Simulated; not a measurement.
# BSiH2 (quartet): inputs that go wrong at scale of all distances = 1.494

2 inputs are run for BSiH2 (quartet) as typed; the log has to tell whether the result can be used and what must change.

Computed with an electronic-structure code, Gaussian basis. Level: the settings change from run to run.

12 further runs of the same task are left out: 10 that didn't finish, 2 set aside as unsound or not needed.

### 1 The geometry

The geometry derives from a PBE0/def2-TZVP stationary point (not a proven minimum). All distances are scaled together.

4 atoms, charge 0, spin multiplicity 4.

Atoms are counted from 1 here; the program's logs count them from 0.

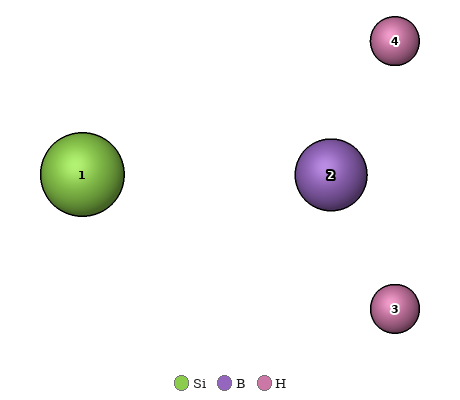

The structure; silicon green, boron purple, hydrogen pink; atoms are numbered from 1 in the order of the file.

### 2 Try 1

in.yaml

```yaml
crystal:
  periodic: [false, false, false]
  atoms:
    - {symbol: Si, position_ang: [0.000000, 0.000000, 0.513879]}
    - {symbol: B, position_ang: [0.000000, 0.000000, -1.061680]}
    - {symbol: H, position_ang: [0.000000, -0.850676, -1.465729]}
    - {symbol: H, position_ang: [0.000000, 0.850676, -1.465729]}
basis:
  gaussian: {orbitals: def2-mTZVP, fitting: {mean_field: def2-universal-jkfit}}
magnetization: {spin_polarized: false, initial_magnetization: 3}
correlation: {method: mp2, electrons: valence}
```

The run is started by

```sh
$ dft run in.yaml --threads 1 --pin off --events-out ev --progress --plain --max-ram 2393MiB
```

Output:

```text
Functional definition: HF
  name "HF"
  cite "Fock, Z. Phys. 61, 126 (1930) doi:10.1007/BF01340294"
  parent pbe
  exchange = exact_x
  correlation = 0
239 factors; integrals over basis functions are off by at most 1.0e-1 eV
mean field evaluation 1: about -8555.9355 eV, gradient 1.8e1 eV
mean field evaluation 2: about -8557.1149 eV, gradient 8.9e0 eV
mean field evaluation 4: about -8557.6641 eV, gradient 9.5e-1 eV
mean field evaluation 8: about -8557.7299 eV, gradient 1.3e-6 eV
mean field -8557.72987048 eV, -314.4907721027 hartree, gradient 1.3e-6 eV, S^2 3.750000; 0 other end points of the search recorded, 0 dependent functions left out
mean field evaluation 16: about -8557.7520 eV, gradient 9.0e-2 eV
6 core orbitals not correlated: weight in the atoms' cores, before any rotation towards them, 1.000 or more for the frozen orbitals, at most 0.000 for the correlated occupied ones
reference -8557.72987048 eV, -314.4907721027 hartree; 6, 3 occupied and 35, 38 virtual orbitals, 239 factors
second order -3.47577060 eV of doubles, -0.01530340 eV of singles
Total energy: -8561.22094448 eV, -314.6190667058 hartree
```

Run time: 0.21 s. Hardware: 1 thread of Arm Neoverse V2, shared host.

What is wrong: The run converged, which proves nothing about the input. The coordinates are scaled by the bohr-ångström factor. The shortest distance is 0.94 Å, against 1.78 Å in the geometry of step 1. Its energy belongs to another geometry. Fix: restore the coordinates in ångström.

### 3 Try 2

in.yaml

```yaml
crystal:
  periodic: [false, false, false]
  atoms:
    - {symbol: Si, position_ang: [0.000000, 0.000000, 0.971049]}
    - {symbol: B, position_ang: [0.000000, 0.000000, -2.006198]}
    - {symbol: H, position_ang: [0.000000, -1.607475, -2.769708]}
    - {symbol: H, position_ang: [0.000000, 1.607475, -2.769708]}
basis:
  gaussian: {orbitals: 6-31G}
magnetization: {spin_polarized: false, initial_magnetization: 3}
correlation: {method: sc_nevpt2, electrons: all, active_space: {window: {electrons: 40, orbitals: 30}}}
```

The command is unchanged.

Output:

```text
Functional definition: HF
  name "HF"
  cite "Fock, Z. Phys. 61, 126 (1930) doi:10.1007/BF01340294"
  parent pbe
  exchange = exact_x
  correlation = 0
330 factors; integrals over basis functions are off by at most 2.8e-4 eV
mean field evaluation 1: about -8554.6135 eV, gradient 9.5e0 eV
mean field evaluation 2: about -8554.6134 eV, gradient 9.5e0 eV
mean field evaluation 4: about -8555.9314 eV, gradient 2.0e0 eV
mean field evaluation 8: about -8556.0657 eV, gradient 6.1e-2 eV
mean field evaluation 16: about -8555.1124 eV, gradient 7.9e-2 eV
mean field evaluation 32: about -8555.9607 eV, gradient 2.4e0 eV
mean field evaluation 64: about -8555.0256 eV, gradient 2.0e-4 eV
mean field -8556.06580799 eV, -314.4296189341 hartree, gradient 2.4e-6 eV, S^2 3.750000; 12 other end points of the search recorded, 0 dependent functions left out
reference -8556.06580799 eV, -314.4296189341 hartree; 12, 9 occupied and 14, 17 virtual orbitals, 330 factors
Error: 40 electrons in 30 orbitals form no window around the highest filled level of the reference
```

Run time: 0.27 s. Hardware: 1 thread of Arm Neoverse V2, shared host.

Diagnosis: The run stopped with an error. The active window can't be built from these electrons and orbitals. Cure: choose counts that fit the spin, the electrons and the basis.

### 4 Summary

```csv
try,level,ended,cause,time
1,MP2 on ROHF/def2-mTZVP,converged,the coordinates are scaled by the bohr-ångström factor,0.21 s
2,"NEVPT2(40,30)/6-31G",stopped by an error,the active window can't be built from these electrons and orbitals,0.27 s
```

1 converged, 1 stopped by an error. The input that converges on a wrong geometry or spin is the dangerous one: no error points at it, so geometry and ⟨S²⟩ have to be checked.
